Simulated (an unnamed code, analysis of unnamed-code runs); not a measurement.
## H_i (bond centre, by O) in Na2WO4 (Fd-3m), charge 0

Wanted: the geometry of H_i (bond centre, by O) at charge 0 in Na2WO4 (Fd-3m), and the states that it brings. We take a cell of 56 host atoms with 1 H put in.

Program: the unnamed code. Level of theory: plane-wave PAW DFT, PBEsol; relaxation and single points of a defect supercell. Results are calculated unless marked as measured.

## 1. The structure

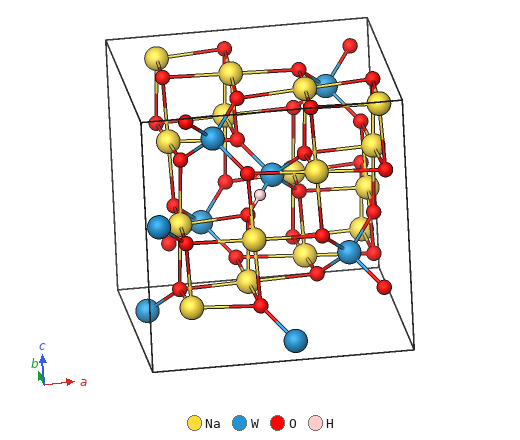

The starting structure, seen slightly off an axis (sodium yellow, tungsten blue, oxygen red, hydrogen pink).

The cell holds 57 atoms: 16 Na, 8 W, 32 O and 1 H. Its edges and angles: a = 9.109 Å, b = 9.109 Å, c = 9.109 Å, α = 90.0°, β = 90.0°, γ = 90.0°. It derives from Na2WO4 (space group Fd-3m). Nearest the centre at fractional (0.443, 0.443, 0.443): H57 at 0.00 Å, O53 at 0.89 Å, W24 at 0.90 Å, O52 at 2.25 Å, O47 at 2.25 Å, O42 at 2.25 Å, Na9 at 3.03 Å, Na1 at 3.03 Å.

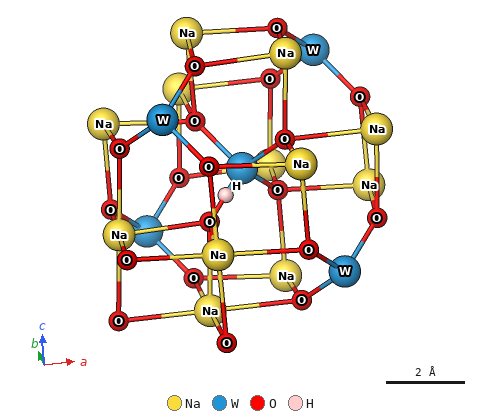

The atoms within 5 Å of the centre.

Screening for the image-charge correction: ε∞ = 2.87, ε0 = 6.09, from a response run on this crystal (DFPT, PBEsol) at that run's own cell.

The cell's shortest repeat is 9.1 Å.

The total moment is held at 1 μB.

## 2. Geometry, PBEsol

Random displacements of about 0.05 Å break the site symmetry at the start, so that the relaxation can reach a distorted minimum if there is one. Forces are taken at the zone centre alone. The electron count is odd, so at least one spin is unpaired; this run locks the moment at 1 μB.

The input, q0_M1.relax_smeared/input.yaml:

```yaml
crystal:
  lattice:
    - [9.1091061, 0.0, 0.0]
    - [0.0, 9.1091061, 0.0]
    - [0.0, 0.0, 9.1091061]
  atoms:
    - { symbol: Na, position: [0.125, 0.375, 0.375] }
    - { symbol: Na, position: [0.125, 0.875, 0.875] }
    - { symbol: Na, position: [0.625, 0.375, 0.875] }
    - { symbol: Na, position: [0.625, 0.875, 0.375] }
    - { symbol: Na, position: [0.375, 0.125, 0.375] }
    - { symbol: Na, position: [0.375, 0.625, 0.875] }
    - { symbol: Na, position: [0.875, 0.125, 0.875] }
    - { symbol: Na, position: [0.875, 0.625, 0.375] }
    - { symbol: Na, position: [0.375, 0.375, 0.125] }
    - { symbol: Na, position: [0.375, 0.875, 0.625] }
    - { symbol: Na, position: [0.875, 0.375, 0.625] }
    - { symbol: Na, position: [0.875, 0.875, 0.125] }
    - { symbol: Na, position: [0.125, 0.125, 0.125] }
    - { symbol: Na, position: [0.125, 0.625, 0.625] }
    - { symbol: Na, position: [0.625, 0.125, 0.625] }
    - { symbol: Na, position: [0.625, 0.625, 0.125] }
    - { symbol: W, position: [0.25, 0.25, 0.75] }
    - { symbol: W, position: [0.25, 0.75, 0.25] }
    - { symbol: W, position: [0.75, 0.25, 0.25] }
    - { symbol: W, position: [0.75, 0.75, 0.75] }
    - { symbol: W, position: [0.0, 0.0, 0.5] }
    - { symbol: W, position: [0.0, 0.5, 0.0] }
    - { symbol: W, position: [0.5, 0.0, 0.0] }
    - { symbol: W, position: [0.5, 0.5, 0.5] }
    - { symbol: O, position: [0.36328797, 0.13671203, 0.63671203] }
    - { symbol: O, position: [0.36328797, 0.63671203, 0.13671203] }
    - { symbol: O, position: [0.86328797, 0.13671203, 0.13671203] }
    - { symbol: O, position: [0.86328797, 0.63671203, 0.63671203] }
    - { symbol: O, position: [0.13671203, 0.36328797, 0.63671203] }
    - { symbol: O, position: [0.13671203, 0.86328797, 0.13671203] }
    - { symbol: O, position: [0.63671203, 0.36328797, 0.13671203] }
    - { symbol: O, position: [0.63671203, 0.86328797, 0.63671203] }
    - { symbol: O, position: [0.13671203, 0.13671203, 0.86328797] }
    - { symbol: O, position: [0.13671203, 0.63671203, 0.36328797] }
    - { symbol: O, position: [0.63671203, 0.13671203, 0.36328797] }
    - { symbol: O, position: [0.63671203, 0.63671203, 0.86328797] }
    - { symbol: O, position: [0.36328797, 0.36328797, 0.86328797] }
    - { symbol: O, position: [0.36328797, 0.86328797, 0.36328797] }
    - { symbol: O, position: [0.86328797, 0.36328797, 0.36328797] }
    - { symbol: O, position: [0.86328797, 0.86328797, 0.86328797] }
    - { symbol: O, position: [0.38671203, 0.11328797, 0.11328797] }
    - { symbol: O, position: [0.38671203, 0.61328797, 0.61328797] }
    - { symbol: O, position: [0.88671203, 0.11328797, 0.61328797] }
    - { symbol: O, position: [0.88671203, 0.61328797, 0.11328797] }
    - { symbol: O, position: [0.11328797, 0.38671203, 0.11328797] }
    - { symbol: O, position: [0.11328797, 0.88671203, 0.61328797] }
    - { symbol: O, position: [0.61328797, 0.38671203, 0.61328797] }
    - { symbol: O, position: [0.61328797, 0.88671203, 0.11328797] }
    - { symbol: O, position: [0.11328797, 0.11328797, 0.38671203] }
    - { symbol: O, position: [0.11328797, 0.61328797, 0.88671203] }
    - { symbol: O, position: [0.61328797, 0.11328797, 0.88671203] }
    - { symbol: O, position: [0.61328797, 0.61328797, 0.38671203] }
    - { symbol: O, position: [0.38671203, 0.38671203, 0.38671203] }
    - { symbol: O, position: [0.38671203, 0.88671203, 0.88671203] }
    - { symbol: O, position: [0.88671203, 0.38671203, 0.88671203] }
    - { symbol: O, position: [0.88671203, 0.88671203, 0.38671203] }
    - { symbol: H, position: [0.442943, 0.442943, 0.442943] }
  host:
    repeats: [1, 1, 1]
    atoms:
      - { symbol: Na, position: [0.125, 0.375, 0.375] }
      - { symbol: Na, position: [0.125, 0.875, 0.875] }
      # ... 54 more atoms of the perfect host
basis:
  ecutwfc: 420
  xc_grid: 2
hamiltonian:
  xc: pbesol
kpoints:
  mp_grid: { grid: [1, 1, 1] }
magnetization:
  spin_polarized: true
  initial_magnetization: 1
  spin_locking: { lock_magnetization: hard }
scf:
  occupations: { method: fermi_dirac, width: 0.01 }
  max_iter: 100
output:
  forces: true
  charged_corrections:
    epsilon: 2.87
    static_epsilon: 6.09
    defect_position: [0.442943, 0.442943, 0.442943]
relax:
  f_tol: 0.01
  max_steps: 80
  random_displacement: { amplitude: 0.05, seed: 2721 }
checkpoint:
  write: "../q0_M1.relax_smeared.run"
  compress: false
  write_wavefunctions: true
  write_every: 100000
```

Started as:

```console
dft run input.yaml --threads 4 --pin off --max-ram 7536MiB --backend cpu --events-out ev --progress --plain --runs-dir out
```

Numbers of over 12 decimals in the logs are rounded to 6 here.

What it wrote:

```text
[... repeated set-up lines and file paths are left out, and long positions are rounded to six places ...]
Engine: dft, aarch64-unknown-linux-gnu
Pseudopotentials: kind: paw
Pseudopotential: Na, paw, valence charge 9, recommended cutoff 420 eV (normal), Na.paw
Pseudopotential: W, paw, valence charge 14, recommended cutoff 420 eV (normal), W.paw
Pseudopotential: O, paw, valence charge 6, recommended cutoff 420 eV (normal), O.paw
Pseudopotential: H, paw, valence charge 1, recommended cutoff 420 eV (normal), H.paw
Functional definition: PBEsol
  exchange = pbesol_x
  correlation = pbesol_c
Crystal: 57 atoms, lattice volume = 755.835 Å³
Basis set: ecut = 420 eV, 14771 PW (Γ), exchange–correlation on 128×128×128 points (8 copies of the dense FFT grid, shifted against one another)
Bands: 282, of which v1, the nominal top of the filled ones, is band 225 counted from 1 (224 counted from 0)
Symmetry: 1 space group operations
k-points: 1
Non-local potential: Na, projectors of the file, l = 0: 3, l = 1: 2, l = 2: 1
Non-local potential: W, projectors of the file, l = 0: 3, l = 1: 2, l = 2: 2, l = 3: 1
Non-local potential: O, projectors of the file, l = 0: 2, l = 1: 2, l = 2: 1
Non-local potential: H, projectors of the file, l = 0: 2, l = 1: 1
PAW form: soft (Blöchl's): semilocal exchange-correlation on the pseudo side does not see the compensation charge
PAW frozen core: Na, regenerated for the run's functional, and the local potential with it (the file was generated under x = pbe(κ = 0.804, μ = 0.219515), c = pbe(β = 0.066725))
PAW frozen core: W, regenerated for the run's functional, and the local potential with it (the file was generated under x = pbe(κ = 0.804, μ = 0.219515), c = pbe(β = 0.066725))
PAW frozen core: O, regenerated for the run's functional, and the local potential with it (the file was generated under x = pbe(κ = 0.804, μ = 0.219515), c = pbe(β = 0.066725))
PAW one-centre angular grid: Na, 110 points (default); XC on 64 Gauss nodes
PAW one-centre angular grid: W, 590 points (default); XC on 64 Gauss nodes
PAW one-centre angular grid: O, 110 points (default); XC on 64 Gauss nodes
PAW one-centre angular grid: H, 110 points (default); XC on 64 Gauss nodes
Initial density: superposition of atomic densities (chi_scale 0.1, normalization cell, long waves kept (reshape's long-wave potential 0.19 eV rms))
Starting moments: Σ|m| = 1 μB on 57 of 57 sites
Initial wavefunctions: pseudopotential atomic-orbital guess
Functional: x = pbesol(κ = 0.804, μ = 0.123457), c = pbesol(β = 0.046)
SCF iter   1: F=—  HF=-123604.625500 eV  |F-HF|=—  |Δ(HF+E_count)|=         —  Δρ=4.56e-2 (↑4.54e-2 ↓4.56e-2)  dr2=9.78e1  dr2_m=5.85e-3  M=1.000 μB ∫|m|=1.002 μB  β_m=0.30  ethr=3.10e-3  ⟨swp⟩=6.0  Hψ=2394  notcnv=0
preconditioner: auto → Resta (q_TF=auto, 2.501 Å⁻¹)  ε∞=4.3  [insulator: Δε(μ)=1.019 eV  Ē_g=11.926 eV  σ=0.010 eV  W_gap=1.00  n_scr=202 (ndim 8)  ℏωp=21.6 eV  f_vac=0.000  D(μ)=0.00/eV (n_scr^D=0)  ε∞_Penn≈4.3]
spin=Collinear: Resta preconditioning applied to the charge; magnetization (m = ρ↑ − ρ↓) channel mixes plain (no charge-response kernel on spin).
SCF iter   2: F=—  HF=-123618.083762 eV  |F-HF|=—  |Δ(HF+E_count)|=    1.35e1  Δρ=3.04e-2 (↑3.02e-2 ↓3.04e-2)  dr2=4.70e1  dr2_m=2.99e-3  M=1.000 μB ∫|m|=1.007 μB  β_m=0.60  ethr=3.10e-3  ⟨swp⟩=3.0  Hψ=1028  notcnv=0  defer=102
SCF iter   3: F=—  HF=-123642.849994 eV  |F-HF|=—  |Δ(HF+E_count)|=    2.48e1  Δρ=1.41e-2 (↑1.41e-2 ↓8.01e-3)  dr2=4.48e0  dr2_m=2.41e-1  M=1.000 μB ∫|m|=1.117 μB  β_m=0.74  ethr=3.10e-3  ⟨swp⟩=4.0  Hψ=1031  notcnv=0  defer=102
SCF iter   4: F=—  HF=-123642.877894 eV  |F-HF|=—  |Δ(HF+E_count)|=   2.79e-2  Δρ=4.67e-3 (↑4.67e-3 ↓3.52e-3)  dr2=6.16e-1  dr2_m=2.05e-2  M=1.000 μB ∫|m|=1.061 μB  β_m=0.85  ethr=9.97e-4  ⟨swp⟩=4.0  Hψ=1119  notcnv=0  defer=104
SCF iter   5: F=—  HF=-123642.904923 eV  |F-HF|=—  |Δ(HF+E_count)|=   2.70e-2  Δρ=1.64e-3 (↑1.56e-3 ↓1.64e-3)  dr2=7.82e-2  dr2_m=1.78e-3  M=1.000 μB ∫|m|=1.049 μB  β_m=0.93  ethr=1.37e-4  ⟨swp⟩=6.5  Hψ=1060  notcnv=0  defer=104
SCF iter   6: F=—  HF=-123642.909438 eV  |F-HF|=—  |Δ(HF+E_count)|=         —  Δρ=1.17e-3 (↑1.17e-3 ↓8.94e-4)  dr2=2.09e-2  dr2_m=5.84e-4  M=1.000 μB ∫|m|=1.054 μB  β_m=0.93  ethr=1.74e-5  ⟨swp⟩=7.0  Hψ=1044  notcnv=0  defer=104
SCF iter   7: F=—  HF=-123642.915871 eV  |F-HF|=—  |Δ(HF+E_count)|=   6.43e-3  Δρ=3.20e-4 (↑3.20e-4 ↓2.95e-4)  dr2=1.29e-3  dr2_m=1.19e-4  M=1.000 μB ∫|m|=1.055 μB  β_m=0.86  ethr=4.66e-6  ⟨swp⟩=3.5  Hψ=938  notcnv=0  defer=104
SCF iter   8: F=—  HF=-123642.915888 eV  |F-HF|=—  |Δ(HF+E_count)|=   1.76e-5  Δρ=9.78e-5 (↑9.78e-5 ↓5.97e-5)  dr2=1.17e-4  dr2_m=1.34e-5  M=1.000 μB ∫|m|=1.056 μB  β_m=0.93  ethr=2.87e-7  ⟨swp⟩=2.0  Hψ=1024  notcnv=0  defer=104
SCF iter   9: F=—  HF=-123642.915968 eV  |F-HF|=—  |Δ(HF+E_count)|=   7.94e-5  Δρ=3.41e-5 (↑3.41e-5 ↓3.36e-5)  dr2=2.53e-5  dr2_m=3.13e-7  M=1.000 μB ∫|m|=1.056 μB  β_m=0.82  ethr=2.60e-8  ⟨swp⟩=2.0  Hψ=971  notcnv=0  defer=104
SCF iter  10: F=—  HF=-123642.915970 eV  |F-HF|=—  |Δ(HF+E_count)|=   2.18e-6  Δρ=1.36e-5 (↑1.36e-5 ↓6.36e-6)  dr2=1.92e-6  dr2_m=2.53e-7  M=1.000 μB ∫|m|=1.056 μB  β_m=0.91  ethr=5.63e-9  ⟨swp⟩=2.0  Hψ=870  notcnv=0  defer=104
SCF iter  11: F=—  HF=-123642.915972 eV  |F-HF|=—  |Δ(HF+E_count)|=   1.67e-6  Δρ=4.87e-6 (↑4.87e-6 ↓2.80e-6)  dr2=3.73e-7  dr2_m=3.02e-8  M=1.000 μB ∫|m|=1.056 μB  β_m=0.96  ethr=4.28e-10  ⟨swp⟩=2.0  Hψ=1014  notcnv=0  defer=104
SCF iter  12: F=-123642.915972 eV  HF=-123642.915972 eV  |F-HF|=6.23e-8  |Δ(HF+E_count)|=   1.62e-7  Δρ=2.09e-6 (↑2.09e-6 ↓1.86e-6)  dr2=9.57e-8  dr2_m=1.84e-9  M=1.000 μB ∫|m|=1.056 μB  ethr=8.30e-11  ⟨swp⟩=1.0  Hψ=1586  notcnv=0
SCF 1 converged in 12 iterations: F = -123642.915972 eV  dr2 = 9.57e-8
  greatest PAW one-centre occupation: 1.000 electrons in one spin orbital (limit 2), on the W atom at site 18 (counted from 0), in its partial waves of l = 0
relax step   1: F+E_penalty+E_count = -123642.91597179 eV  Δ(F+E_penalty+E_count) = +0.000e0 eV  max|allowed force component| = 5.951e1 eV/Å  Δτ_max = 0.0000 Å  (12 SCF iters, dr2 threshold 2.50e-6 eV, accepted)
[... the SCF cycles and remarks between the steps are left out from here to the last step ...]
relax step   2: F+E_penalty+E_count = -123659.79120398 eV  Δ(F+E_penalty+E_count) = -1.688e1 eV  max|allowed force component| = 1.137e1 eV/Å  Δτ_max = 0.1973 Å  (7 SCF iters, dr2 threshold 1.00e-4 eV, accepted)
[...]
relax step   8: F+E_penalty+E_count = -123665.79973538 eV  Δ(F+E_penalty+E_count) = -2.996e-1 eV  max|allowed force component| = 2.672e0 eV/Å  Δτ_max = 0.1931 Å  (6 SCF iters, dr2 threshold 1.00e-4 eV, accepted)
relax step   9: F+E_penalty+E_count = -123665.96175261 eV  Δ(F+E_penalty+E_count) = -1.620e-1 eV  max|allowed force component| = 2.177e0 eV/Å  Δτ_max = 0.2000 Å  (7 SCF iters, dr2 threshold 1.00e-4 eV, accepted)
relax step  10: F+E_penalty+E_count = -123666.36742394 eV  Δ(F+E_penalty+E_count) = -4.057e-1 eV  max|allowed force component| = 2.463e0 eV/Å  Δτ_max = 0.1999 Å  (6 SCF iters, dr2 threshold 1.00e-4 eV, accepted)
relax step  11: F+E_penalty+E_count = -123666.54206266 eV  Δ(F+E_penalty+E_count) = -1.746e-1 eV  max|allowed force component| = 1.697e0 eV/Å  Δτ_max = 0.1947 Å  (6 SCF iters, dr2 threshold 1.00e-4 eV, accepted)
relax step  12: F+E_penalty+E_count = -123666.74349006 eV  Δ(F+E_penalty+E_count) = -2.014e-1 eV  max|allowed force component| = 1.225e0 eV/Å  Δτ_max = 0.0864 Å  (7 SCF iters, dr2 threshold 1.00e-4 eV, accepted)
relax step  13: F+E_penalty+E_count = -123666.71747683 eV  Δ(F+E_penalty+E_count) = +2.601e-2 eV  max|allowed force component| = 1.512e0 eV/Å  Δτ_max = 0.2000 Å  (6 SCF iters, dr2 threshold 1.00e-4 eV, rejected (line search))
relax step  14: F+E_penalty+E_count = -123666.83764260 eV  Δ(F+E_penalty+E_count) = -9.415e-2 eV  max|allowed force component| = 2.063e-1 eV/Å  Δτ_max = 0.0841 Å  (10 SCF iters, accepted)
relax step  15: F+E_penalty+E_count = -123666.84142936 eV  Δ(F+E_penalty+E_count) = -3.787e-3 eV  max|allowed force component| = 9.448e-2 eV/Å  Δτ_max = 0.0186 Å  (6 SCF iters, dr2 threshold 2.66e-6 eV, accepted)
relax step  16: F+E_penalty+E_count = -123666.84233009 eV  Δ(F+E_penalty+E_count) = -9.007e-4 eV  max|allowed force component| = 4.333e-2 eV/Å  Δτ_max = 0.0104 Å  (6 SCF iters, dr2 threshold 5.58e-7 eV, accepted)
relax step  17: F+E_penalty+E_count = -123666.84258434 eV  Δ(F+E_penalty+E_count) = -2.542e-4 eV  max|allowed force component| = 1.592e-2 eV/Å  Δτ_max = 0.0071 Å  (6 SCF iters, dr2 threshold 3.94e-7 eV, accepted)
SCF iter   1: F=—  HF=-123666.840912 eV  |F-HF|=—  |Δ(HF+E_count)|=         —  Δρ=1.27e-4 (↑1.27e-4 ↓1.15e-4)  dr2=1.68e-4  dr2_m=9.32e-6  M=1.000 μB ∫|m|=1.100 μB  β_m=0.65  ethr=4.66e-7  ⟨swp⟩=5.0  Hψ=1280  notcnv=0  defer=96
SCF iter   2: F=—  HF=-123666.842672 eV  |F-HF|=—  |Δ(HF+E_count)|=   1.76e-3  Δρ=5.43e-5 (↑5.43e-5 ↓4.68e-5)  dr2=3.23e-5  dr2_m=2.04e-6  M=1.000 μB ∫|m|=1.100 μB  β_m=0.65  ethr=3.74e-8  ⟨swp⟩=2.0  Hψ=928  notcnv=0  defer=96
SCF iter   3: F=—  HF=-123666.842669 eV  |F-HF|=—  |Δ(HF+E_count)|=   2.90e-6  Δρ=8.93e-6 (↑8.93e-6 ↓7.58e-6)  dr2=1.45e-6  dr2_m=6.41e-8  M=1.000 μB ∫|m|=1.100 μB  β_m=0.65  ethr=7.20e-9  ⟨swp⟩=2.0  Hψ=960  notcnv=0  defer=96
SCF iter   4: F=—  HF=-123666.842669 eV  |F-HF|=—  |Δ(HF+E_count)|=   1.10e-7  Δρ=3.50e-6 (↑3.50e-6 ↓3.32e-6)  dr2=2.32e-7  dr2_m=7.44e-9  M=1.000 μB ∫|m|=1.100 μB  β_m=0.82  ethr=3.22e-10  ⟨swp⟩=2.0  Hψ=921  notcnv=0  defer=96
SCF iter   5: F=—  HF=-123666.842669 eV  |F-HF|=—  |Δ(HF+E_count)|=   1.54e-7  Δρ=5.71e-7 (↑5.67e-7 ↓5.71e-7)  dr2=9.59e-9  dr2_m=5.58e-11  M=1.000 μB ∫|m|=1.100 μB  β_m=0.90  ethr=5.17e-11  ⟨swp⟩=2.0  Hψ=918  notcnv=0  defer=96
SCF iter   6: F=-123666.842669 eV  HF=-123666.842669 eV  |F-HF|=1.48e-9  |Δ(HF+E_count)|=   6.13e-9  Δρ=2.95e-7 (↑2.95e-7 ↓2.84e-7)  dr2=2.32e-9  dr2_m=1.61e-11  M=1.000 μB ∫|m|=1.100 μB  ethr=2.14e-12  ⟨swp⟩=1.0  Hψ=1490  notcnv=0
SCF 18 converged in 6 iterations: F = -123666.842669 eV  dr2 = 2.32e-9
relax step  18: F+E_penalty+E_count = -123666.84266917 eV  Δ(F+E_penalty+E_count) = -8.483e-5 eV  max|allowed force component| = 7.151e-3 eV/Å  Δτ_max = 0.0073 Å  (6 SCF iters, accepted)
NSCF: frozen V_eff on 1 k-points
the band table was solved once a step of the walk had ended and its energy, with any forces and stress, was formed, with the checks that follow a solve (2088 applications of the Hamiltonian). They found nothing against the state; [...]
SCF converged after 6 iterations
Stability checked in part: among states of this total moment the steps that led to this state did not find it unstable. No probe was made; neither looks for a lower state of another moment (fixed_total_moment; see scf.lower_state_search)
Magnetization: 1.0000 μB (225.0000 up, 224.0000 down)
Absolute magnetization: 1.1024 μB (∫|ρ↑−ρ↓|, with the PAW one-centre terms)
Spin contamination: 0.0026 ħ² per cell (⟨S²⟩ above its minimum at these occupations)
Per-site moments (μB) at R_I (Å): [(0.000165605, 0.971313), (0.000149737, 0.979532), (0.000164196, 0.945628), [... 54 left out ...]
Free energy (F): -123666.842669 eV
Harris-Foulkes:  -123666.842669 eV  (|F-HF|=1.48e-9)
Internal energy: -123666.842669 eV  (E = F + TS)
E sigma→0 (E₀):  -123666.842669 eV
Fermi energy:    8.566716 (↑ 8.793745, ↓ 6.766346) eV
--- Per-component energies (eV) ---
  E_band       = -5790.646450
  E_kinetic    = 11112.060776
  E_local      = -40121.640069  (includes V_loc(G=0)·N_el)
  E_nonlocal   = 3424.144936
  E_hartree    = 14124.384167
  E_xc         = -5060.142931
  E_vxc        = -5682.686947  (∫ρ·V_xc dr)
  E_paw        = -76412.365980  (= ΣΔE_a)
  E_vpaw       = -2771.371954  (= ΣTr[D̂ρ^β])
  E_aug_tail   = 0.077810  (compensation charges beyond the density's cutoff)
  E_ewald      = -30737.140029
  E_core_change = 3.778651  (= ΣΔE_core)
  E_smearing   = -0.000000  (= −TS)
  E_closure    = 0.000000  (closes the sum)
  Σ components = -123666.842669   (vs F -123666.842669, Δ=0.00e0)
--- Forces (eV/Å), atoms counted from 1 ---
  atom   1  Na    -0.00073577     0.00006144     0.00010161
  atom   2  Na    -0.00044203     0.00028334    -0.00038324
  [... 2 atoms left out ...]
  atom   5  Na    -0.00062851     0.00023706     0.00084860
  [... 3 atoms left out ...]
  atom   9  Na     0.00153696    -0.00038950     0.00141596
  [... 14 atoms left out ...]
  atom  24  W      0.00014383    -0.00184417     0.00383956
  [... 4 atoms left out ...]
  atom  29  O     -0.00002013    -0.00054054     0.00057996
  [... 12 atoms left out ...]
  atom  42  O     -0.00291932     0.00059245     0.00099085
  [... 4 atoms left out ...]
  atom  47  O      0.00236885     0.00100112    -0.00010873
  [... 4 atoms left out ...]
  atom  52  O      0.00714930     0.00105756    -0.00094976
  atom  53  O     -0.00220714     0.00442601    -0.00602648
  [... 3 atoms left out ...]
  atom  57  H     -0.00398292    -0.00100451    -0.00067755
  max |Σ_I F_I| component: 2.35e-4 eV/Å
--- Band table (eV) ---
  k-point 0 ↑: bands = ["-68.5803", "-68.4885", "-68.4843", "-68.4668", [... 274 left out ...] "14.4347", "14.4759", "14.5122", "14.5353"]
  k-point 0 ↓: bands = ["-68.5758", "-68.4883", "-68.4830", "-68.4666", [... 274 left out ...] "14.4530", "14.4885", "14.5262", "14.5592"]
--- Relaxed structure (18 steps of the walk, 17 accepted, 0 SCFs on fresh bases) ---
  F+E_penalty+E_count = -123666.84266917 eV   max|allowed force component| = 7.151e-3 eV/Å
  atoms:
    - { symbol: Na, position: [0.123105, 0.376818, 0.373899] }
    - { symbol: Na, position: [0.125554, 0.874703, 0.875107] }
    [... 2 atoms left out ...]
    - { symbol: Na, position: [0.375304, 0.126997, 0.374759] }
    [... 3 atoms left out ...]
    - { symbol: Na, position: [0.373715, 0.354141, 0.102118] }
    [... 14 atoms left out ...]
    - { symbol: W, position: [0.505652, 0.503473, 0.527667] }
    [... 4 atoms left out ...]
    - { symbol: O, position: [0.137747, 0.362576, 0.631812] }
    [... 12 atoms left out ...]
    - { symbol: O, position: [0.386972, 0.616656, 0.633795] }
    [... 4 atoms left out ...]
    - { symbol: O, position: [0.626926, 0.387393, 0.628735] }
    [... 4 atoms left out ...]
    - { symbol: O, position: [0.608495, 0.605599, 0.388507] }
    - { symbol: O, position: [0.388274, 0.421795, 0.364264] }
    [... 3 atoms left out ...]
    - { symbol: H, position: [0.395719, 0.499167, 0.285835] }
```

It took 2.4 min on 4 threads of Arm Neoverse V2, shared host; peak memory 1.6 GiB.

(Part 1 of 2 ends here.)

[Logs are printed without paths, hosts, clocks, repeated set-up lines and the standing remarks that a program may print on its own settings, such as how far it seeks lower states.]

[Hosts, paths, dates, database ids (printed as entryN), source tags and the programs' standing remarks are cut or masked in the printed files.]

[A defect's name tells the site on which it was built; relaxed atoms can leave that site.]

[For some hosts the program warned that the k-mesh of the response run may be too coarse for force constants and the static dielectric constant; such warnings are not shown here.]
